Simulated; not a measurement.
## Bands by layer and vacuum level of the (111) face of fcc Ca (6-atom slab)

Wanted: the bands by layer, the work function or ionisation potential, and valence spectra of the (111) face of fcc Ca (6-atom slab).

Method: DFT, PBEsol, plane-wave PAW, default files, scalar-relativistic.

## Step 1: The starting structure

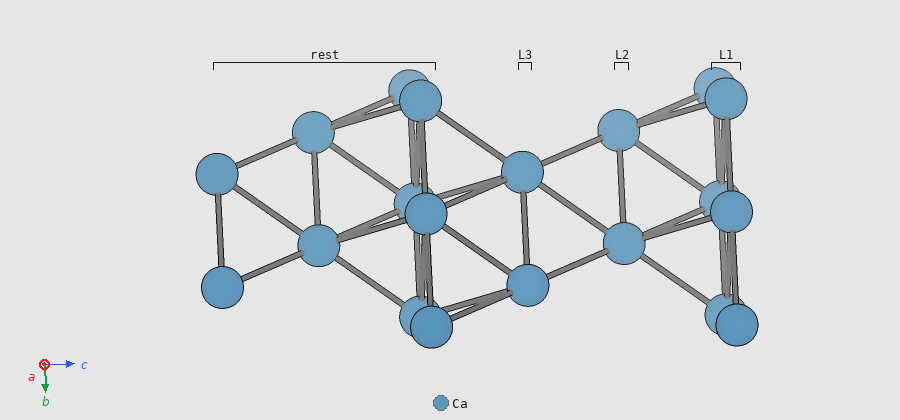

The starting structure, seen from the side, with the c axis across the page (calcium blue). 1×2×1 cells are drawn. Some periodic images of atoms are drawn too.

The cell holds 6 atoms: 6 Ca. Cell: a = 3.952 Å, b = 3.952 Å, c = 32.132 Å, α = 90.0°, β = 90.0°, γ = 60.0°. It derives from Ca. How the cell was made: stoichiometric; both faces alike. Regions: L1, 1 atom (1 Ca); L2, 1 atom (1 Ca); L3, 1 atom (1 Ca); rest, 3 atoms (3 Ca). Vacuum lies along c.

## Step 2: Relaxing the atoms

Levels and vacuum steps follow bond lengths, so the atoms are relaxed first. 2 atoms are held to stand for the bulk.

Contents of input.yaml:

```yaml
crystal:
  lattice:
    - [3.951595536, 0.0, 0.0]
    - [1.975797768, 3.4221821196, 0.0]
    - [0.0, 0.0, 32.1323212217]
  atoms:
    - { symbol: Ca, position: [1.0, 0.0, 0.751029503] }
    - { symbol: Ca, position: [0.333333333, 0.333333333, 0.650617702] }
    - { symbol: Ca, position: [0.666666667, 0.666666667, 0.550205901] }
    - { symbol: Ca, position: [1.0, 0.0, 0.449794099] }
    - { symbol: Ca, position: [0.333333333, 0.333333333, 0.349382298] }
    - { symbol: Ca, position: [0.666666667, 0.666666667, 0.248970497] }
kpoints:
  mp_grid: { grid: [12, 12, 1] }
scf:
  occupations: { method: fermi_dirac, width: 0.05 }
  n_extra_bands: 8
hamiltonian:
  xc: pbesol
  pseudopotentials: { kind: paw }
output:
  forces: true
  write_potential: true
  volumetric_format: []
relax:
  f_tol: 0.03
  max_steps: 45
  constraints: [{ sites: [2, 3] }]
```

Run with:

```
$ dft run input.yaml --threads 4 --pin off --max-ram 10240MiB --backend cpu --events-out ev --progress --plain --runs-dir out
```

Numbers of over 12 decimals in the logs are rounded to 6 here.

The program printed:

```text
scf.n_extra_bands = 8 over 30 filled bands (N_el = 60.0): the run solves 38 bands
Engine: dft, aarch64-unknown-linux-gnu
Pseudopotentials: kind: paw
Pseudopotential: Ca, paw, valence charge 10, recommended cutoff 420 eV (normal), Ca.paw
Functional definition: PBEsol
  exchange = pbesol_x
  correlation = pbesol_c
Crystal: 6 atoms, lattice volume = 434.528 Å³
Basis set: ecut = 420 eV, 8603 PW (Γ), exchange–correlation on 54×54×432 points (8 copies of the dense FFT grid, shifted against one another)
Bands: 38, of which v1, the nominal top of the filled ones, is band 30 counted from 1 (29 counted from 0)
Symmetry: 12 space group operations
Space group: P-3m1 (ITA 164), of the structure as read, at distance tolerance 7.6e-5 Å
k-points: 19 of 144
Non-local potential: Ca, projectors of the file, l = 0: 3, l = 1: 2, l = 2: 2
PAW form: soft (Blöchl's): semilocal exchange-correlation on the pseudo side does not see the compensation charge
PAW frozen core: Ca, regenerated for the run's functional, and the local potential with it (the file was generated under x = pbe(κ = 0.804, μ = 0.219515), c = pbe(β = 0.066725))
PAW one-centre angular grid: Ca, 110 points (default); XC on 64 Gauss nodes
Initial density: superposition of atomic densities (neutral atoms: chi_scale 0, normalization atom), corrected by the library's trained network
Initial wavefunctions: pseudopotential atomic-orbital guess
Functional: x = pbesol(κ = 0.804, μ = 0.123457), c = pbesol(β = 0.046)
SCF iter   1: F=—  HF=-10761.540868 eV  |F-HF|=—  |Δ(HF+E_count)|=         —  Δρ=2.79e-3  dr2=1.90e0  ethr=1.77e-3  ⟨swp⟩=14.4  Hψ=4313  notcnv=0
preconditioner: auto → LDOS  [metal: Δε(μ)=0.017 eV  Ē_g=2.054 eV  σ=0.050 eV  W_gap=0.09  n_scr=62 (ndim 8)  ℏωp=6.2 eV  f_vac=0.354  D(μ)=10.55/eV (n_scr^D=86)  β→1.0]
SCF iter   2: F=—  HF=-10761.509168 eV  |F-HF|=—  |Δ(HF+E_count)|=   3.17e-2  Δρ=1.19e-3  dr2=7.08e-2  ethr=1.77e-3  ⟨swp⟩=2.0  Hψ=979  notcnv=0
SCF iter   3: F=—  HF=-10761.507154 eV  |F-HF|=—  |Δ(HF+E_count)|=   2.01e-3  Δρ=8.74e-4  dr2=1.50e-2  ethr=1.18e-4  ⟨swp⟩=3.3  Hψ=1353  notcnv=0
SCF iter   4: F=—  HF=-10761.506250 eV  |F-HF|=—  |Δ(HF+E_count)|=   9.04e-4  Δρ=1.93e-4  dr2=2.17e-4  ethr=2.51e-5  ⟨swp⟩=2.0  Hψ=947  notcnv=0
SCF iter   5: F=—  HF=-10761.506212 eV  |F-HF|=—  |Δ(HF+E_count)|=   3.75e-5  Δρ=6.14e-5  dr2=4.97e-5  ethr=3.61e-7  ⟨swp⟩=2.0  Hψ=1178  notcnv=0
SCF iter   6: F=-10761.506214 eV  HF=-10761.506215 eV  |F-HF|=1.15e-6  |Δ(HF+E_count)|=   3.22e-6  Δρ=1.38e-5  dr2=2.31e-6  ethr=3.75e-8  ⟨swp⟩=12.4  Hψ=6179  notcnv=0
SCF 1 converged in 6 iterations: F = -10761.506214 eV  dr2 = 2.31e-6
  greatest PAW one-centre occupation: 0.996 electrons in one spin orbital (limit 2), on the Ca atom at site 5 (counted from 0), in its partial waves of l = 0
relax step   1: F+E_penalty+E_count = -10761.50621432 eV  Δ(F+E_penalty+E_count) = +0.000e0 eV  max|allowed force component| = 1.629e-1 eV/Å  Δτ_max = 0.0000 Å  (6 SCF iters, dr2 threshold 2.25e-5 eV, accepted)
Initial density: handed on by an earlier stage of this run
Initial wavefunctions: those handed on with the density
iter 1 solved again at ethr=7.12e-4 eV; its pass at ethr=3.10e-3 eV (dr2=4.27e-1 eV) is discarded
SCF iter   1: F=—  HF=-10761.555624 eV  |F-HF|=—  |Δ(HF+E_count)|=         —  Δρ=2.07e-3  dr2=3.95e-1  ethr=7.12e-4  ⟨swp⟩=1.0  Hψ=3162  notcnv=0
preconditioner: auto → LDOS  [metal: Δε(μ)=0.016 eV  Ē_g=2.070 eV  σ=0.050 eV  W_gap=0.08  n_scr=62 (ndim 8)  ℏωp=6.2 eV  f_vac=0.364  D(μ)=8.29/eV (n_scr^D=36)  β→1.0]
SCF iter   2: F=—  HF=-10761.540257 eV  |F-HF|=—  |Δ(HF+E_count)|=   1.54e-2  Δρ=9.27e-4  dr2=1.34e-2  ethr=6.59e-4  ⟨swp⟩=2.2  Hψ=882  notcnv=0
SCF iter   3: F=—  HF=-10761.538875 eV  |F-HF|=—  |Δ(HF+E_count)|=   1.38e-3  Δρ=4.46e-4  dr2=2.20e-3  ethr=2.23e-5  ⟨swp⟩=2.0  Hψ=1307  notcnv=0
SCF iter   4: F=—  HF=-10761.538606 eV  |F-HF|=—  |Δ(HF+E_count)|=   2.69e-4  Δρ=9.85e-5  dr2=1.35e-4  ethr=3.66e-6  ⟨swp⟩=2.0  Hψ=996  notcnv=0
SCF iter   5: F=—  HF=-10761.538813 eV  |F-HF|=—  |Δ(HF+E_count)|=   2.07e-4  Δρ=4.08e-5  dr2=1.58e-5  ethr=2.25e-7  ⟨swp⟩=2.2  Hψ=1109  notcnv=0
SCF iter   6: F=-10761.538813 eV  HF=-10761.538813 eV  |F-HF|=7.31e-8  |Δ(HF+E_count)|=   4.87e-7  Δρ=8.09e-6  dr2=1.10e-6  ethr=2.76e-9  ⟨swp⟩=11.1  Hψ=5945  notcnv=0
SCF 2 converged in 6 iterations: F = -10761.538813 eV  dr2 = 1.10e-6
relax step   2: F+E_penalty+E_count = -10761.53881280 eV  Δ(F+E_penalty+E_count) = -3.260e-2 eV  max|allowed force component| = 1.037e-1 eV/Å  Δτ_max = 0.1468 Å  (6 SCF iters, dr2 threshold 1.66e-6 eV, accepted)
iter 1 solved again at ethr=5.12e-4 eV; its pass at ethr=3.10e-3 eV (dr2=3.07e-1 eV) is discarded
SCF iter   1: F=—  HF=-10761.568525 eV  |F-HF|=—  |Δ(HF+E_count)|=         —  Δρ=1.85e-3  dr2=2.83e-1  ethr=5.12e-4  ⟨swp⟩=1.0  Hψ=2980  notcnv=0
preconditioner: auto → LDOS  [metal: Δε(μ)=0.017 eV  Ē_g=2.082 eV  σ=0.050 eV  W_gap=0.08  n_scr=62 (ndim 8)  ℏωp=6.2 eV  f_vac=0.372  D(μ)=7.67/eV (n_scr^D=18)  β→1.0]
SCF iter   2: F=—  HF=-10761.555497 eV  |F-HF|=—  |Δ(HF+E_count)|=   1.30e-2  Δρ=8.70e-4  dr2=1.42e-2  ethr=4.71e-4  ⟨swp⟩=2.2  Hψ=898  notcnv=0
SCF iter   3: F=—  HF=-10761.554181 eV  |F-HF|=—  |Δ(HF+E_count)|=   1.32e-3  Δρ=3.77e-4  dr2=1.52e-3  ethr=2.37e-5  ⟨swp⟩=2.0  Hψ=1281  notcnv=0
SCF iter   4: F=—  HF=-10761.553979 eV  |F-HF|=—  |Δ(HF+E_count)|=   2.02e-4  Δρ=8.68e-5  dr2=1.01e-4  ethr=2.54e-6  ⟨swp⟩=2.0  Hψ=1043  notcnv=0
SCF iter   5: F=—  HF=-10761.553991 eV  |F-HF|=—  |Δ(HF+E_count)|=   1.21e-5  Δρ=3.33e-5  dr2=9.52e-6  ethr=1.68e-7  ⟨swp⟩=2.1  Hψ=1131  notcnv=0
SCF iter   6: F=—  HF=-10761.554214 eV  |F-HF|=—  |Δ(HF+E_count)|=   2.23e-4  Δρ=6.45e-6  dr2=7.95e-7  ethr=1.59e-8  ⟨swp⟩=2.1  Hψ=1216  notcnv=0
SCF iter   7: F=—  HF=-10761.554214 eV  |F-HF|=—  |Δ(HF+E_count)|=   2.17e-7  Δρ=5.11e-6  dr2=4.22e-7  ethr=1.67e-10  ⟨swp⟩=10.9  Hψ=4809  notcnv=0
SCF iter   8: F=-10761.554214 eV  HF=-10761.554214 eV  |F-HF|=5.36e-9  |Δ(HF+E_count)|=   2.45e-9  Δρ=1.67e-6  dr2=2.63e-8  ethr=1.67e-10  ⟨swp⟩=8.0  Hψ=4774  notcnv=0
SCF 3 converged in 8 iterations: F = -10761.554214 eV  dr2 = 2.63e-8
relax step   3: F+E_penalty+E_count = -10761.55421440 eV  Δ(F+E_penalty+E_count) = -1.540e-2 eV  max|allowed force component| = 3.457e-2 eV/Å  Δτ_max = 0.1288 Å  (8 SCF iters, accepted)
SCF iter   1: F=—  HF=-10761.557797 eV  |F-HF|=—  |Δ(HF+E_count)|=         —  Δρ=1.20e-3  dr2=2.84e-1  ethr=1.75e-3  ⟨swp⟩=4.3  Hψ=1804  notcnv=0
preconditioner: auto → LDOS  [metal: Δε(μ)=0.055 eV  Ē_g=2.083 eV  σ=0.050 eV  W_gap=0.26  n_scr=62 (ndim 8)  ℏωp=6.2 eV  f_vac=0.376  D(μ)=7.42/eV (n_scr^D=16)  β→1.0]
SCF iter   2: F=—  HF=-10761.557818 eV  |F-HF|=—  |Δ(HF+E_count)|=   2.14e-5  Δρ=7.14e-4  dr2=9.10e-2  ethr=4.73e-4  ⟨swp⟩=1.7  Hψ=918  notcnv=0
SCF iter   3: F=—  HF=-10761.556040 eV  |F-HF|=—  |Δ(HF+E_count)|=   1.78e-3  Δρ=2.17e-4  dr2=4.11e-3  ethr=1.52e-4  ⟨swp⟩=1.1  Hψ=724  notcnv=0
SCF iter   4: F=—  HF=-10761.556011 eV  |F-HF|=—  |Δ(HF+E_count)|=   2.96e-5  Δρ=1.84e-4  dr2=1.83e-4  ethr=6.85e-6  ⟨swp⟩=1.4  Hψ=734  notcnv=0
SCF iter   5: F=—  HF=-10761.555962 eV  |F-HF|=—  |Δ(HF+E_count)|=   4.83e-5  Δρ=3.25e-5  dr2=8.81e-5  ethr=3.05e-7  ⟨swp⟩=2.0  Hψ=1181  notcnv=0
SCF iter   6: F=—  HF=-10761.556182 eV  |F-HF|=—  |Δ(HF+E_count)|=   2.20e-4  Δρ=1.84e-5  dr2=2.94e-5  ethr=1.47e-7  ⟨swp⟩=1.4  Hψ=742  notcnv=0
SCF iter   7: F=—  HF=-10761.556181 eV  |F-HF|=—  |Δ(HF+E_count)|=   8.31e-7  Δρ=6.77e-6  dr2=7.10e-6  ethr=4.91e-8  ⟨swp⟩=1.0  Hψ=722  notcnv=0
SCF iter   8: F=—  HF=-10761.556181 eV  |F-HF|=—  |Δ(HF+E_count)|=   1.59e-7  Δρ=1.61e-6  dr2=2.60e-7  ethr=1.18e-8  ⟨swp⟩=1.1  Hψ=724  notcnv=0
SCF iter   9: F=-10761.556181 eV  HF=-10761.556181 eV  |F-HF|=8.57e-10  |Δ(HF+E_count)|=   1.13e-8  Δρ=5.14e-7  dr2=2.79e-9  ethr=1.67e-10  ⟨swp⟩=10.9  Hψ=4631  notcnv=0
SCF 4 converged in 9 iterations: F = -10761.556181 eV  dr2 = 2.79e-9
relax step   4: F+E_penalty+E_count = -10761.55618094 eV  Δ(F+E_penalty+E_count) = -1.967e-3 eV  max|allowed force component| = 2.758e-3 eV/Å  Δτ_max = 0.0753 Å  (9 SCF iters, accepted)
NSCF: frozen V_eff on 19 k-points
the band table was solved once a step of the walk had ended and its energy, with any forces and stress, was formed, with the checks that follow a solve (3554 applications of the Hamiltonian). They found nothing against the state; the energy, forces and stress were not computed again (output.eigenvalues in the input reference)
WARN: The output density's exchange-correlation potential varies sharply where the density is thin. Do not read a vacuum level from v_tot or v_xc, or from such a field of the output density. On a cell that repeats whose density bears no net charge and no dipole along the vacuum's axis use v_es (v_loc + v_h of the components); under efield.dipole_correction with no amplitude use v_es + v_field, which holds any externa [...]
SCF converged after 9 iterations
Free energy (F): -10761.556181 eV
Harris-Foulkes:  -10761.556181 eV  (|F-HF|=8.57e-10)
Internal energy: -10761.489025 eV  (E = F + TS)
E sigma→0 (E₀):  -10761.522603 eV
Entropy (-TS):   -0.067156 eV (-11.193 meV/atom)
Fermi energy:    1.745816 eV
--- Per-component energies (eV) ---
  E_band       = -1244.611283
  E_kinetic    = 1649.965649
  E_local      = -28607.112054  (includes V_loc(G=0)·N_el)
  E_nonlocal   = 388.146137
  E_hartree    = 13360.117839
  E_xc         = -803.932068
  E_vxc        = -1007.126569  (∫ρ·V_xc dr)
  E_paw        = -5020.194436  (= ΣΔE_a)
  E_vpaw       = -388.725246  (= ΣTr[D̂ρ^β])
  E_aug_tail   = -0.000034  (compensation charges beyond the density's cutoff)
  E_ewald      = 8270.807176
  E_core_change = 0.712766  (= ΣΔE_core)
  E_smearing   = -0.067156  (= −TS)
  E_closure    = -0.000000  (closes the sum)
  Σ components = -10761.556181   (vs F -10761.556181, Δ=0.00e0)
--- Forces (eV/Å), atoms counted from 1 ---
  atom   1  Ca    -0.00000000     0.00000000     0.00275770
  atom   2  Ca     0.00000000     0.00000000     0.00273634
  atom   3  Ca     0.00000000    -0.00000000    -0.12015439
  atom   4  Ca     0.00000000     0.00000000     0.12015439
  atom   5  Ca    -0.00000000    -0.00000000    -0.00273634
  atom   6  Ca    -0.00000000    -0.00000000    -0.00275770
  max |Σ_I F_I| component: 3.61e-18 eV/Å
--- Band table (eV; the first three rows and the last of 19) ---
  k-point 0: bands = [... 26 lower, -1.5190, -0.9301, -0.2043, 0.4552, 1.7418, 2.0262, 2.3789, 2.8720, ... 4 higher]
  k-point 1: bands = [... 26 lower, -1.4205, -0.8342, -0.1118, 0.5488, 1.7606, 2.0664, 2.4098, 2.8729, ... 4 higher]
  k-point 2: bands = [... 26 lower, -1.1320, -0.5549, 0.1552, 0.8152, 1.8129, 2.1742, 2.4885, 2.8568, ... 4 higher]
  k-point 18: bands = [... 26 lower, 1.5044, 1.5893, 1.6106, 1.6106, 1.8650, 1.9385, 1.9385, 2.2426, ... 4 higher]
--- Relaxed structure (4 steps of the walk, 4 accepted, 0 SCFs on fresh bases) ---
  F+E_penalty+E_count = -10761.55618094 eV   max|allowed force component| = 2.758e-3 eV/Å
  atoms:
    - { symbol: Ca, position: [1.0, 0, 0.740109] }
    - { symbol: Ca, position: [0.333333, 0.333333, 0.646204] }
    - { symbol: Ca, position: [0.666667, 0.666667, 0.550206] }
    - { symbol: Ca, position: [1.0, 0.0, 0.449794] }
    - { symbol: Ca, position: [0.333333, 0.333333, 0.353796] }
    - { symbol: Ca, position: [0.666667, 0.666667, 0.259891] }
```

It took 19 s on 4 threads of Arm Neoverse V1, shared host; peak memory 0.84 GiB.

The steps of the relaxation:

```
step  energy less that of the first step (eV)  largest force component (eV/Å)
   1                                   0.0000                          0.1629
   2                                  -0.0326                          0.1037
   3                                  -0.0480                          0.0346
   4                                  -0.0500                          0.0028
```

Forces are held to the 12 operations that the run works with; a distortion that breaks them can't arise in this run.

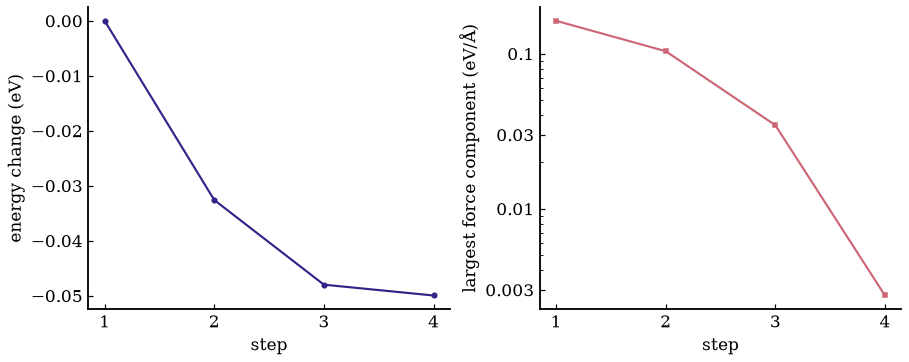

Energy and largest force along the relaxation.

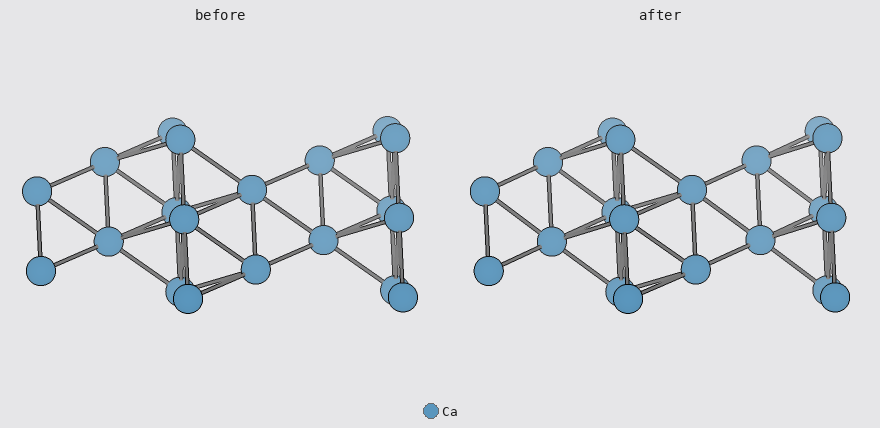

Before and after, at one scale.

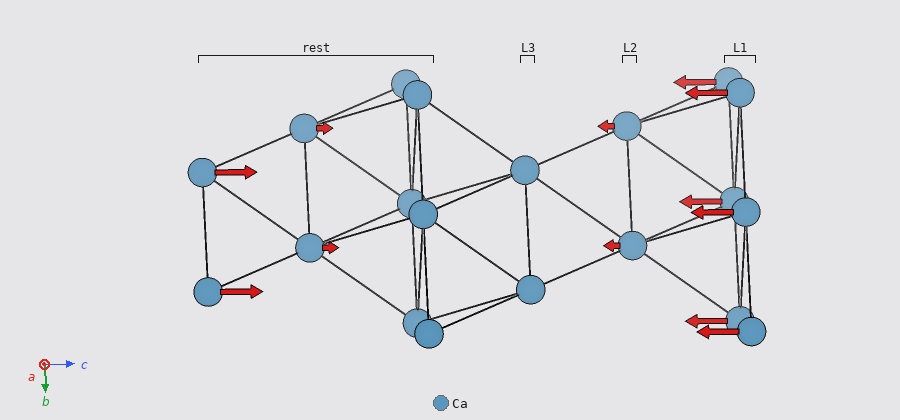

Displacements in the relaxation, exaggerated; the longest in the cell stands for 0.35 Å. 1×2×1 cells are drawn. Some periodic images of atoms are drawn too.

The atoms that moved most (Å):

```
atom     dx     dy      dz  length
 Ca6  0.000  0.000   0.351   0.351
 Ca1  0.000  0.000  -0.351   0.351
 Ca5  0.000  0.000   0.142   0.142
 Ca2  0.000  0.000  -0.142   0.142
```

The relaxed structure:

```xyz
6
Lattice="3.9516 0.0000 0.0000 1.9758 3.4222 0.0000 0.0000 0.0000 32.1323" Properties=species:S:1:pos:R:3
Ca    3.9516    0.0000   23.7814
Ca    1.9758    1.1407   20.7640
Ca    3.9516    2.2815   17.6794
Ca    3.9516    0.0000   14.4529
Ca    1.9758    1.1407   11.3683
Ca    3.9516    2.2815    8.3509
```

This step gave:

```
free energy               : -10761.5562 eV
energy at zero smearing   : -10761.5226 eV
smearing term TS          : 0.06716 eV
Fermi energy              : 1.746 eV
symmetry operations       : 12
work function, upper face : 2.876 eV
work function, lower face : 2.876 eV
```

The relaxation ends 8.3 meV an atom lower, with a largest force component of 0.0028 eV/Å on the free atoms.

(Continued in part 2 of 3.)

[Logs are printed without paths, hosts, clocks, repeated set-up lines and the standing remarks that a program may print on its own settings, such as how far it seeks lower states.]

[Hosts, paths, dates, database ids (printed as entryN), source tags and the programs' standing remarks are cut or masked in the printed files.]

[Maps of the electrostatic potential energy from the program leave out the sawtooth potential of an applied field or a dipole correction, so their vacuum need not be flat; work functions include it.]
